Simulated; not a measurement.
GdSF: single-point calculation

The run: single-point calculation of GdSF (P4/nmm, 6 atoms in the cell). Method and program: DFT PBE+U, scalar-relativistic, plane waves, PAW, Ueff = 6 eV on Gd f, spin-polarised.

The structure derives from an entry of the Crystallography Open Database. Figures and captions count atoms from 1; the log counts them from 0 in places.

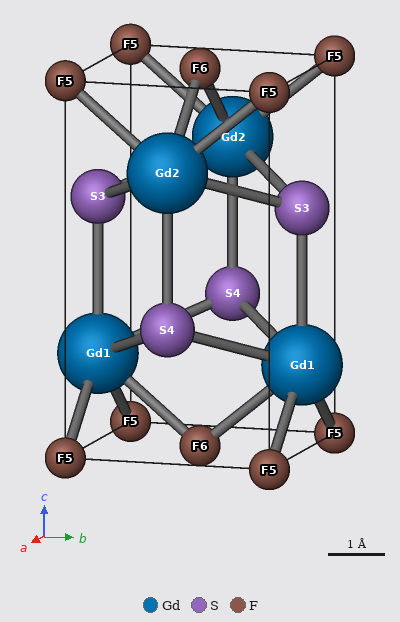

Figure 1. The structure as given in the input (ball-and-stick view of the cell of the calculation, seen slightly off an axis; atoms are numbered from 1 in the order of the input).

### The input
```yaml
crystal:
  lattice:
    - [3.8297005403, 0.0, 0.0]
    - [0.0, 3.8297005403, 0.0]
    - [0.0, 0.0, 6.8529009667]
  atoms:
    - { symbol: Gd, position: [0.5, 0.0, 0.2295], spin: 7.0 }
    - { symbol: Gd, position: [0.0, 0.5, 0.7705], spin: 7.0 }
    - { symbol: S, position: [0.5, 0.0, 0.645] }
    - { symbol: S, position: [0.0, 0.5, 0.355] }
    - { symbol: F, position: [0.0, 0.0, 0.0] }
    - { symbol: F, position: [0.5, 0.5, 0.0] }
basis:
  ecutwfc: 420
  ecutrho_ratio: 4
kpoints:
  mp_grid: { grid: [6, 6, 4] }
hamiltonian:
  xc: pbe
  hubbard: { sites: [{ species: Gd, l: f, u_eff: 6.0 }] }
scf:
  occupations: { method: gaussian, width: 0.05 }
  lower_state_search: "off"
output:
  forces: true
  stress: true
  eigenvalues: true
  populations: true
  hubbard: { sites: [{ species: Gd, l: f }] }
magnetization:
  spin_polarized: true
checkpoint:
  read: start.run
  write: ck
  compress: false
  write_wavefunctions: false
  write_every: 100000
```

Machine: 8 threads of Arm Neoverse V2, 24 GiB of memory available, shared host.

Command:
```bash
dft run input.yaml --threads 8 --pin off --max-ram 12288MiB --backend cpu --events-out ev --progress --plain --runs-dir out
```

### Output
```
Gd: projections on atomic orbitals take those of the free atom [Kr 4d10] 4f7 5s2 5p6 5d1 6s2, of charge +0.00 (hamiltonian.pseudopotentials.projection_atoms); the dataset's partial waves leave at most 2.5e-4 of an orbital's norm unspanned inside its sphere
S: projections on atomic orbitals take those of the free atom [Ne] 3s2 3p4, of charge +0.00 (hamiltonian.pseudopotentials.projection_atoms); the dataset's partial waves leave at most 1.6e-7 of an orbital's norm unspanned inside its sphere
F: projections on atomic orbitals take those of the free atom [He] 2s2 2p5, of charge +0.00 (hamiltonian.pseudopotentials.projection_atoms); the dataset's partial waves leave at most 1.6e-8 of an orbital's norm unspanned inside its sphere
Engine: dft, aarch64-unknown-linux-gnu
Pseudopotentials: kind: paw
Pseudopotential: Gd, paw, valence charge 18, recommended cutoff 420 eV (normal), Gd.paw
Pseudopotential: S, paw, valence charge 6, recommended cutoff 420 eV (normal), S.paw
Pseudopotential: F, paw, valence charge 7, recommended cutoff 420 eV (normal), F.paw
Functional definition: PBE
  parameter kappa = 0.804
  parameter beta = 0.06672455060314922
  exchange = pbe_x(kappa = kappa, mu = beta*pi^2/3)
  correlation = pbe_c(beta = beta)
Crystal: 6 atoms, lattice volume = 100.509 Å³
Basis set: ecut = 420 eV, 1951 PW (Γ), exchange–correlation on 54×54×96 points (8 copies of the dense FFT grid, shifted against one another)
Bands: 46, of which v1, the nominal top of the filled ones, is band 31 counted from 1 (30 counted from 0)
Symmetry: 16 space group operations
Space group: P4/nmm (ITA 129), of the structure as read, at distance tolerance 4.6e-5 Å
Magnetic group: BNS 129.411 (UNI 1071), of the structure as read, at distance tolerance 4.6e-5 Å
k-points: 30 of 144
Non-local potential: Gd, projectors of the file, l = 0: 3, l = 1: 2, l = 2: 2, l = 3: 3
Non-local potential: S, projectors of the file, l = 0: 2, l = 1: 2, l = 2: 2
Non-local potential: F, projectors of the file, l = 0: 2, l = 1: 2, l = 2: 1
PAW form: soft (Blöchl's): semilocal exchange-correlation on the pseudo side does not see the compensation charge
PAW one-centre angular grid: Gd, 590 points (default); XC on 64 Gauss nodes
PAW one-centre angular grid: S, 110 points (default); XC on 64 Gauss nodes
PAW one-centre angular grid: F, 110 points (default); XC on 64 Gauss nodes
Initial density: read from a saved state, or passed on in memory by an earlier SCF of this step, an earlier step, the calling program or the single point that the run made first
Stability of the state it starts from, as read at its close in the collinear treatment: not read negative (Ritz values of 1 − χ₀K, real part plus size of imaginary part, from 0.91 to 0.98, by its mixing steps under the symmetry group of the SCF that read it); its run was given moments
Starting moments: Σ|m| = 14 μB on 2 of 6 sites; this step starts from the density that it was given
Initial wavefunctions: pseudopotential atomic-orbital guess
Functional: x = pbe(κ = 0.804, μ = 0.2195149727645171), c = pbe(β = 0.06672455060314922)
iter 1 solved again at ethr=1.66e-7 eV; its pass at ethr=3.10e-3 eV (dr2=1.03e-4 eV) is discarded
SCF iter   1: F=—  HF=-22097.238531 eV  |F-HF|=—  |Δ(HF+E_count)|=         —  Δρ=1.30e-4 (↑1.30e-4 ↓7.43e-5)  dr2=1.11e-4  dr2_m=8.54e-7  M=14.000 μB ∫|m|=14.284 μB  β_m=0.30  ethr=1.66e-7  ⟨swp⟩=3.0  Hψ=18097  notcnv=0
preconditioner: auto → Resta (q_TF=auto, 2.517 Å⁻¹)  ε∞=4.8  [insulator: Δε(μ)=0.997 eV  Ē_g=14.475 eV  σ=0.050 eV  W_gap=1.00  n_scr=36 (ndim 8)  ℏωp=28.2 eV  f_vac=0.000  D(μ)=0.00/eV (n_scr^D=0)  ε∞_Penn≈4.8]
spin=Collinear: Resta preconditioning applied to the charge; magnetization (m = ρ↑ − ρ↓) channel mixes plain (no charge-response kernel on spin).
SCF iter   2: F=—  HF=-22097.238514 eV  |F-HF|=—  |Δ(HF+E_count)|=   1.70e-5  Δρ=8.11e-5 (↑8.11e-5 ↓4.37e-5)  dr2=4.10e-5  dr2_m=4.38e-7  M=14.000 μB ∫|m|=14.284 μB  β_m=0.52  ethr=1.66e-7  ⟨swp⟩=1.9  Hψ=2900  notcnv=0
SCF iter   3: F=—  HF=-22097.238505 eV  |F-HF|=—  |Δ(HF+E_count)|=   9.13e-6  Δρ=1.95e-5 (↑1.95e-5 ↓1.82e-5)  dr2=1.51e-6  dr2_m=3.96e-8  M=14.000 μB ∫|m|=14.284 μB  β_m=0.65  ethr=6.61e-8  ⟨swp⟩=2.0  Hψ=3544  notcnv=0
SCF iter   4: F=—  HF=-22097.238505 eV  |F-HF|=—  |Δ(HF+E_count)|=   1.94e-7  Δρ=9.65e-6 (↑9.49e-6 ↓9.65e-6)  dr2=2.57e-7  dr2_m=2.53e-9  M=14.000 μB ∫|m|=14.284 μB  β_m=0.66  ethr=2.43e-9  ⟨swp⟩=2.1  Hψ=3512  notcnv=0
SCF iter   5: F=-22097.238505 eV  HF=-22097.238505 eV  |F-HF|=2.52e-9  |Δ(HF+E_count)|=   2.79e-8  Δρ=1.81e-6 (↑1.81e-6 ↓1.65e-6)  dr2=1.07e-8  dr2_m=1.83e-10  M=14.000 μB ∫|m|=14.284 μB  ethr=1.61e-10  ⟨swp⟩=5.8  Hψ=10963  notcnv=0
SCF 1 converged in 5 iterations: F = -22097.238505 eV  dr2 = 1.07e-8
  greatest PAW one-centre occupation: 0.999 electrons in one spin orbital (limit 2), on the Gd atom at site 1 (counted from 0), in its partial waves of l = 0
SCF converged after 5 iterations
Magnetization: 14.0000 μB (38.0000 up, 24.0000 down)
Absolute magnetization: 14.2840 μB (∫|ρ↑−ρ↓|, with the PAW one-centre terms)
Spin contamination: 0.0192 ħ² per cell (⟨S²⟩ above its minimum at these occupations)
Per-site moments (μB) at R_I (Å): [(6.922906895125168, 1.0221484562089742), (6.922906895125165, 1.0221484562089742), (-0.05373971549730847, 1.172035134173793), (-0.05373971549730882, 1.172035134173793), (-0.007463824262198364, 1.0221484562089742), (-0.00746382426219835, 1.0221484562089742)]
Free energy (F): -22097.238505 eV
Harris-Foulkes:  -22097.238505 eV  (|F-HF|=2.52e-9)
Internal energy: -22097.238505 eV  (E = F + TS)
E sigma→0 (E₀):  -22097.238505 eV
Fermi energy:    11.690679 eV
--- Per-component energies (eV) ---
  E_band       = -59.872827
  E_kinetic    = 1438.636809
  E_local      = -5567.562918  (includes V_loc(G=0)·N_el)
  E_nonlocal   = 775.403831
  E_hartree    = 2286.880928
  E_xc         = -826.420694
  E_vxc        = -893.181455  (∫ρ·V_xc dr)
  E_hubbard    = 0.236523  (on-site DFT+U / exact-exchange correction)
  E_vhub       = -41.729967  (the Hubbard potential's part of the band-sum identity)
  E_paw        = -14497.369813  (= ΣΔE_a)
  E_vpaw       = -345.207546  (= ΣTr[D̂ρ^β])
  E_aug_tail   = 0.004116  (compensation charges beyond the density's cutoff)
  E_ewald      = -5707.047287
  E_smearing   = -0.000000  (= −TS)
  E_closure    = -0.000000  (closes the sum)
  Σ components = -22097.238505   (vs F -22097.238505, Δ=0.00e0)
--- Forces (eV/Å), atoms counted from 1 ---
  atom   1  Gd     0.00000000     0.00000000     0.11585135
  atom   2  Gd     0.00000000     0.00000000    -0.11585135
  atom   3  S      0.00000000     0.00000000    -0.03407071
  atom   4  S      0.00000000     0.00000000     0.03407071
  atom   5  F      0.00000000     0.00000000    -0.00000000
  atom   6  F      0.00000000     0.00000000     0.00000000
  max |Σ_I F_I| component: 0.00e0 eV/Å
--- Stress (GPa, compression-positive) ---
        2.494770       0.000000       0.000000
        0.000000       2.494770       0.000000
        0.000000       0.000000       2.954974
  P = ⅓ Tr σ = 2.6482 GPa (26.482 kbar)
--- Band table (eV; the first three rows and the last of 60) ---
  k-point 0 ↑: bands = ["-33.4806", "-33.4687", "-13.3665", "-12.3266", "-10.7730", "-10.7683", "-10.7683", "-10.7165", "-10.7165", "-10.2772", "-0.8049", "0.0019", "3.7089", "3.7118", "3.7615", "3.7615", "3.7938", "3.7938", "3.8471", "3.8471", "3.8714", "3.8791", "3.8884", "3.8926", "3.8994", "3.8994", "5.1158", "5.1158", "5.5641", "5.6119", "6.7466", "6.7466", "8.2051", "9.5213", "9.5213", "10.8599", "11.1893", "11.1893", "12.1903", "13.9990", "14.6253", "14.8395", "15.1554", "15.3990", "16.3842", "16.3842"]
  k-point 1 ↑: bands = ["-33.4798", "-33.4695", "-13.3639", "-12.3265", "-10.8124", "-10.7641", "-10.7641", "-10.7207", "-10.7207", "-10.2367", "-0.8615", "0.0707", "3.7085", "3.7323", "3.7642", "3.7642", "3.7966", "3.7966", "3.8464", "3.8464", "3.8738", "3.8902", "3.8927", "3.8927", "3.8936", "3.9012", "5.1228", "5.1228", "5.4196", "5.6036", "6.7318", "6.7318", "8.3870", "9.5619", "9.5619", "10.4621", "11.1616", "11.1616", "12.3947", "13.7086", "14.6957", "14.9805", "15.0704", "16.0438", "16.4436", "16.4436"]
  k-point 2 ↑: bands = ["-33.4789", "-33.4704", "-13.3613", "-12.3264", "-10.8471", "-10.7589", "-10.7589", "-10.7260", "-10.7260", "-10.2011", "-0.9114", "0.1330", "3.7054", "3.7529", "3.7672", "3.7672", "3.7991", "3.7991", "3.8466", "3.8466", "3.8773", "3.8849", "3.8849", "3.8867", "3.8986", "3.9330", "5.1295", "5.1295", "5.2733", "5.5951", "6.7170", "6.7170", "8.6270", "9.6040", "9.6040", "10.0401", "11.1319", "11.1319", "12.7608", "13.2614", "14.8581", "14.8936", "15.1429", "16.5428", "16.5428", "16.5759"]
  k-point 29 ↓: bands = ["-30.3609", "-30.3609", "-12.8706", "-12.8706", "-8.7606", "-8.7606", "-8.6048", "-8.6048", "-8.3355", "-8.3355", "-0.0341", "-0.0341", "4.6645", "4.6645", "5.7831", "5.7831", "6.8579", "6.8579", "7.8215", "7.8215", "9.7029", "9.7029", "10.1111", "10.1111", "15.0221", "15.0221", "15.0941", "15.0941", "15.1019", "15.1019", "15.1431", "15.1431", "15.1799", "15.1799", "15.1925", "15.1925", "15.2243", "15.2243", "16.6172", "16.6172", "17.4673", "17.4673", "17.7009", "17.7009", "18.1879", "18.1879"]
Occupation matrices written to [file]
--- Löwdin populations: 6 sites ---
  site symbol       q [e]    m [muB]
     0     Gd     17.1409     7.0666
     1     Gd     17.1409     7.0666
     2      S      6.3672    -0.0652
     3      S      6.3672    -0.0652
     4      F      7.4285    -0.0061
     5      F      7.4285    -0.0061
  spilling = 0.002049 (of n_electrons = 62.000000)
--- Occupation matrices: 2 shells (run DFT+U table (all-electron-ortho-atomic); ε = 1.39e-3) ---
  Gd0 f_4F: site group C4v (4mm)
  Gd0 f_4F up     Tr n = 6.9971  λ = 0.999 0.999 1.000 1.000 1.000 1.000 1.000  [7× z3 0.14 E(0.57)]
  Gd0 f_4F dn     Tr n = 0.0367  λ = 0.002 0.002 0.005 0.005 0.007 0.007 0.008  [2× xz2 0.32 E(1.00) | 2× z(x2-y2) 0.50 B1(0.50) | 3× z3 0.33 E(0.67)]
  Gd1 f_4F: site group C4v (4mm)
  Gd1 f_4F up     Tr n = 6.9971  λ = 0.999 0.999 1.000 1.000 1.000 1.000 1.000  [7× z3 0.14 E(0.57)]
  Gd1 f_4F dn     Tr n = 0.0367  λ = 0.002 0.002 0.005 0.005 0.007 0.007 0.008  [2× xz2 0.32 E(1.00) | 2× z(x2-y2) 0.50 B1(0.50) | 3× z3 0.33 E(0.67)]
  Tr n, λ and their labels are of the run-group-symmetrised matrices; stabiliser: 16 of 32 elements of G0×{1,Θ} (closed), max defect 2.7e-15 at τ = 3.0e-4
```

### File populations.tsv
```
# site	symbol	l	j	q_up	q_dn
# orbitals = lowdin
# n_electrons = 62.000000
# spilling = 0.002049
# projection_atom_Gd: [Kr 4d10] 4f7 5s2 5p6 5d1 6s2
# projection_atom_S: [Ne] 3s2 3p4
# projection_atom_F: [He] 2s2 2p5
0	Gd	0_5S	-	0.987793	0.989753
0	Gd	0_6S	-	0.207371	0.194803
0	Gd	1_5P	-	2.993204	2.991160
0	Gd	2_5D	-	0.917560	0.815673
0	Gd	3_4F	-	6.997798	0.045748
1	Gd	0_5S	-	0.987793	0.989753
1	Gd	0_6S	-	0.207371	0.194803
1	Gd	1_5P	-	2.993204	2.991160
1	Gd	2_5D	-	0.917560	0.815673
1	Gd	3_4F	-	6.997798	0.045748
2	S	0_3S	-	0.822225	0.826117
2	S	1_3P	-	2.328774	2.390041
3	S	0_3S	-	0.822225	0.826117
3	S	1_3P	-	2.328774	2.390041
4	F	0_2S	-	0.927935	0.927196
4	F	1_2P	-	2.783237	2.790105
5	F	0_2S	-	0.927935	0.927196
5	F	1_2P	-	2.783237	2.790105
```

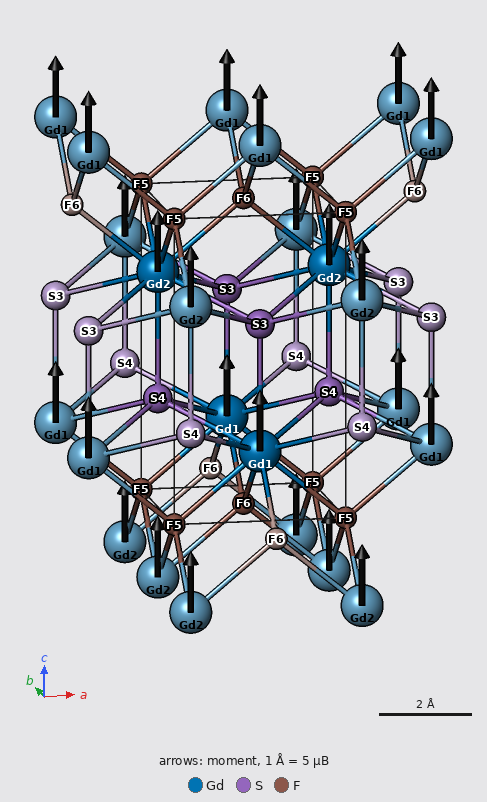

Figure 2. Magnetic moments of the sites as black arrows (ball-and-stick view of the cell of the calculation, seen slightly off an axis; neighbours outside the cell are drawn fainter; atoms are numbered from 1 in the order of the input); small moments hardly show. The run is collinear, so the axis drawn is arbitrary. Site moments: Gd1, Gd2 (6.92 μB); S3, S4 (−0.05 μB). They are counted near the atoms and needn't add up to the moment of the cell.

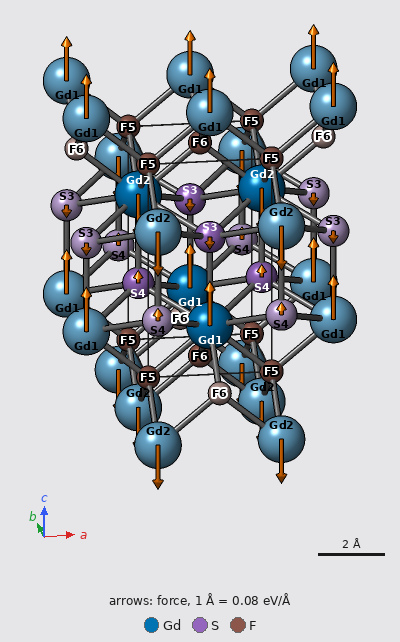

Figure 3. Forces on the atoms as orange arrows (ball-and-stick view of the cell of the calculation, seen at an oblique angle; neighbours outside the cell are drawn fainter; atoms are numbered from 1 in the order of the input). The largest act on Gd1, Gd2 (0.12 eV/Å). The geometry is not a stationary point of this energy.

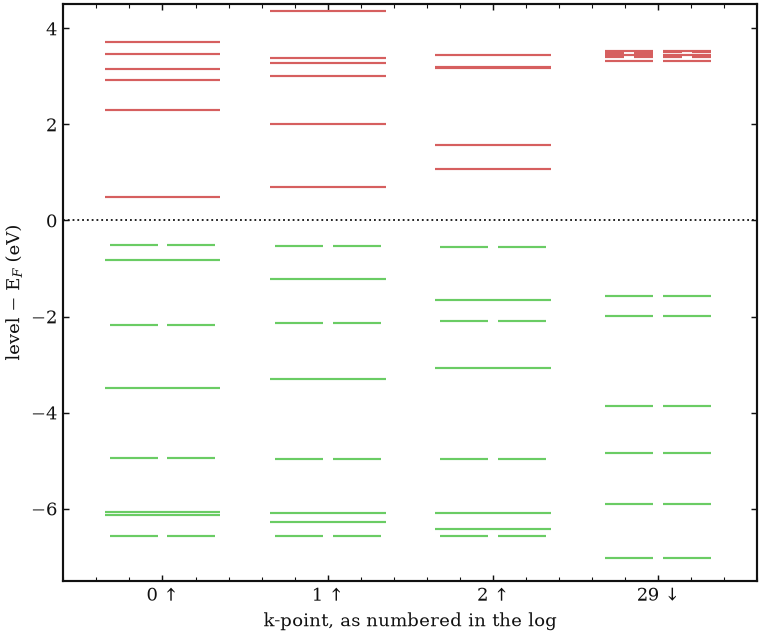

Figure 4. Kohn–Sham levels near the Fermi level (dotted) at the few k-points that the log prints; levels within 0.02 eV of each other stand side by side. Among these points the highest filled and lowest empty levels are 1.00 eV apart, which is the gap on the mesh.

### Key numbers

| quantity | value |
| --- | --- |
| outcome | converged |
| space group (tolerance 0.01 Å) | P4/nmm (129) |
| electrons treated | 62 |
| free energy | −22097.2385 eV |
| Fermi energy | 11.691 eV |
| gap on the k-point mesh | 1.00 eV |
| net moment of the cell | 14.00 μB |
| integrated absolute moment | 14.28 μB |
| pressure | 2.65 GPa |
| largest force (length of the vector) | 0.116 eV/Å |
| wall time | 2.4 s (CPU time 16 s) |
| peak memory | 0.74 GiB |

### Remarks

Warnings of the run: the state was not tested for a lower one. DFT+U on an f shell has many self-consistent states, and spin–orbit coupling is left out here.
